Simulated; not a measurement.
## Geometry relaxation of SiHF3

- system: SiHF3
- method: RKS PBE0-D4/def2-TZVP

Figures and captions count atoms from 1; the log counts them from 0 in places.

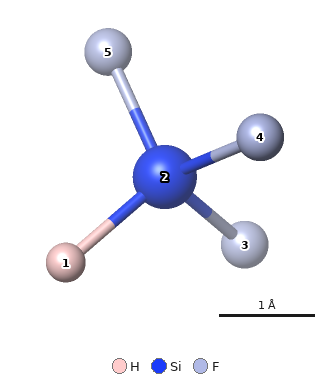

Figure 1. The structure as given in the input (ball-and-stick view, seen at a tilt; atoms are numbered from 1 in the order of the input). Bond lengths as drawn: F–Si 1.58 Å and H–Si 1.46 Å.

Results in brief:

```tsv
quantity	value
outcome	converged
total energy	−16042.9914 eV
mean-field energy	−16042.9326 eV
dispersion energy	−0.0589 eV
SCF solution under orbital rotations	stable
largest force (length of the vector) at the end	0.001 eV/Å
dipole moment	1.32 D
hardware	4 CPU threads, shared host
wall time	4.7 s (CPU time 16 s)
peak memory	0.82 GiB
```

The input:
```yaml
crystal:
  periodic: [false, false, false]
  atoms:
    - {symbol: H, position_ang: [1.903938, -0.851318, 2.069875]}
    - {symbol: Si, position_ang: [1.650557, 0.513681, 1.622276]}
    - {symbol: F, position_ang: [2.731348, 1.483818, 2.233774]}
    - {symbol: F, position_ang: [0.238268, 1.043414, 2.076419]}
    - {symbol: F, position_ang: [1.745626, 0.653699, 0.052165]}
basis:
  gaussian: {orbitals: def2-TZVP}
hamiltonian: {xc: pbe0, dispersion: d4}
relax: {f_tol: 0.005, max_steps: 200}
```

Launch command:
```bash
dft run in.yaml --threads 4 --pin off --events-out ev --progress --plain --max-ram 66560MiB --backend cpu
```

The program's output:
```
Functional definition: PBE0
  name "PBE0"
  cite "Adamo & Barone, J. Chem. Phys. 110, 6158 (1999) doi:10.1063/1.478522"
  cite "Perdew, Burke & Ernzerhof, Phys. Rev. Lett. 77, 3865 (1996) doi:10.1103/PhysRevLett.77.3865"
  parent pbe
  parameter a = 0.25
  parameter kappa = 0.804
  parameter beta = 0.06672455060314922
  exchange = (1 - a)*pbe_x(kappa = kappa, mu = beta*pi^2/3) + a*exact_x
  correlation = pbe_c(beta = beta)
780 factors; their error is unknown
mean field evaluation 1: about -16039.6179 eV, gradient 5.0e1 eV
mean field evaluation 2: about -16035.7376 eV, gradient 7.4e1 eV
mean field evaluation 4: about -16042.8571 eV, gradient 4.3e-1 eV
mean field evaluation 8: about -16042.9242 eV, gradient 2.6e-2 eV
mean field -16042.92421613 eV, -589.5665906583 hartree, gradient 1.6e-5 eV, S^2 0.000000; 0 other end points of the search recorded, 0 dependent functions left out
the calculation of the forces begins
reference -16042.92423682 eV, -589.5665914187 hartree; 21, 21 occupied and 115, 115 virtual orbitals, 780 factors
relax step   1: F+E_penalty+E_count = -16042.98310671 eV  Δ(F+E_penalty+E_count) = +0.000e0 eV  max|allowed force component| = 4.911e-1 eV/Å  Δτ_max = 0.0000 Å  (23 SCF iters, accepted)
these checks for a lower state are left out or cut short: starts, cluster_reference, orbital_swaps, neighbouring_geometries, increment
780 factors; their error is unknown
mean field evaluation 16: about -16042.8635 eV, gradient 2.5e-3 eV
mean field -16042.93038947 eV, -589.5668175242 hartree, gradient 2.1e-5 eV, S^2 0.000000; 0 other end points of the search recorded, 0 dependent functions left out
the calculation of the forces begins
reference -16042.93041019 eV, -589.5668182856 hartree; 21, 21 occupied and 115, 115 virtual orbitals, 780 factors
relax step   2: F+E_penalty+E_count = -16042.98927300 eV  Δ(F+E_penalty+E_count) = -6.166e-3 eV  max|allowed force component| = 2.689e-1 eV/Å  Δτ_max = 0.0126 Å  (26 SCF iters, accepted)
these checks for a lower state are left out or cut short: starts, cluster_reference, orbital_swaps, neighbouring_geometries, increment
780 factors; their error is unknown
mean field -16042.93252523 eV, -589.5668960120 hartree, gradient 2.2e-5 eV, S^2 0.000000; 0 other end points of the search recorded, 0 dependent functions left out
the calculation of the forces begins
reference -16042.93254597 eV, -589.5668967741 hartree; 21, 21 occupied and 115, 115 virtual orbitals, 780 factors
relax step   3: F+E_penalty+E_count = -16042.99140775 eV  Δ(F+E_penalty+E_count) = -2.135e-3 eV  max|allowed force component| = 6.701e-3 eV/Å  Δτ_max = 0.0095 Å  (26 SCF iters, accepted)
these checks for a lower state are left out or cut short: starts, cluster_reference, orbital_swaps, neighbouring_geometries, increment
780 factors; their error is unknown
mean field evaluation 32: about -16042.9325 eV, gradient 6.8e-5 eV
mean field -16042.93253504 eV, -589.5668963726 hartree, gradient 6.8e-5 eV, S^2 0.000000; 0 other end points of the search recorded, 0 dependent functions left out
the calculation of the forces begins
reference -16042.93255578 eV, -589.5668971346 hartree; 21, 21 occupied and 115, 115 virtual orbitals, 780 factors
relax step   4: F+E_penalty+E_count = -16042.99141668 eV  Δ(F+E_penalty+E_count) = -8.934e-6 eV  max|allowed force component| = 1.321e-3 eV/Å  Δτ_max = 0.0009 Å  (18 SCF iters, accepted)
```

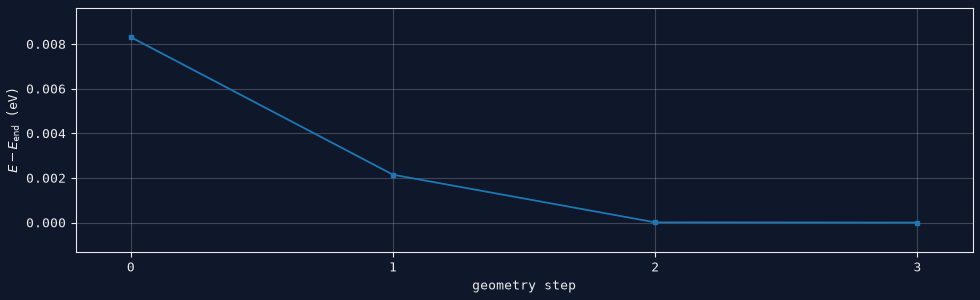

Figure 2. Progress of the relaxation, step by step (the first geometry is step 0 here and step 1 in the log).

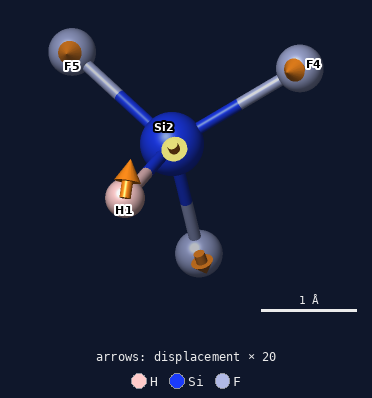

Figure 3. The starting structure with the displacements as orange arrows, magnified 20 times (ball-and-stick view, seen at a tilt). The two geometries are laid on each other by the best rigid fit. Over 3 geometry steps the energy falls by 0.008 eV. Largest force component: 0.49 eV/Å at the start, 0.0013 eV/Å at the end. The largest move after the best rigid fit is that of H1, 0.021 Å. By element the largest moves are H 0.021 Å, Si 0.019 Å, F 0.016 Å. (Atoms are counted from 1 in the order of the input.)

```
780 factors; their error is unknown
mean field -16042.93253504 eV, -589.5668963726 hartree, gradient 6.8e-5 eV, S^2 0.000000; 1 other end points of the search recorded, 0 dependent functions left out
the calculation of the forces begins
reference -16042.93255578 eV, -589.5668971346 hartree; 21, 21 occupied and 115, 115 virtual orbitals, 780 factors
Total energy: -16042.99143742 eV, -589.5690609949 hartree
Atom 0 at     1.887737    -0.846334     2.057567 Å, force    -0.000205     0.001321    -0.000415 eV/Å
Atom 1 at     1.660281     0.530289     1.623012 Å, force     0.000342    -0.001252     0.000425 eV/Å
Atom 2 at     2.740150     1.492865     2.240594 Å, force    -0.000047    -0.000057     0.000027 eV/Å
Atom 3 at     0.239069     1.028073     2.077370 Å, force     0.000005     0.000005    -0.000068 eV/Å
Atom 4 at     1.742500     0.638401     0.055967 Å, force    -0.000095    -0.000016     0.000031 eV/Å
Dipole moment:     0.042610    -0.257975     0.081429 e Å
```

Trajectory as extended XYZ (Å, eV, eV/Å), 4 frames, from step=1 to step=4:
```
5
Properties=species:S:1:pos:R:3:forces:R:3 step=1 energy=-16042.98311
H     1.9039   -0.8513    2.0699   -0.0928  -0.0742  -0.0418
Si    1.6506    0.5137    1.6223    0.1324   0.4910  -0.1726
F     2.7313    1.4838    2.2338   -0.0095  -0.0767   0.0296
F     0.2383    1.0434    2.0764    0.0429  -0.1751  -0.0316
F     1.7456    0.6537    0.0522   -0.0729  -0.1650   0.2165
5
Properties=species:S:1:pos:R:3:forces:R:3 step=2 energy=-16042.98927
H     1.8936   -0.8506    2.0627   -0.0375  -0.0248  -0.0166
Si    1.6560    0.5217    1.6235    0.0772   0.2689  -0.1080
F     2.7359    1.4912    2.2362   -0.0267  -0.0711   0.0088
F     0.2389    1.0351    2.0779    0.0270  -0.0880  -0.0174
F     1.7453    0.6458    0.0542   -0.0400  -0.0850   0.1332
5
Properties=species:S:1:pos:R:3:forces:R:3 step=3 energy=-16042.99141
H     1.8871   -0.8460    2.0574    0.0020  -0.0067   0.0023
Si    1.6601    0.5303    1.6230    0.0057  -0.0001   0.0012
F     2.7399    1.4930    2.2399    0.0040   0.0032   0.0052
F     0.2392    1.0277    2.0781   -0.0065   0.0033  -0.0020
F     1.7434    0.6384    0.0561   -0.0052   0.0003  -0.0066
5
Properties=species:S:1:pos:R:3:forces:R:3 step=4 energy=-16042.99142
H     1.8877   -0.8463    2.0576   -0.0002   0.0013  -0.0004
Si    1.6603    0.5303    1.6230    0.0003  -0.0013   0.0004
F     2.7401    1.4929    2.2406    0.0000  -0.0001   0.0000
F     0.2391    1.0281    2.0774    0.0000   0.0000  -0.0001
F     1.7425    0.6384    0.0560   -0.0001   0.0000   0.0000
```

Hardware used: 4 threads of AMD EPYC 7R13. The machine was shared, and the program was a development build.
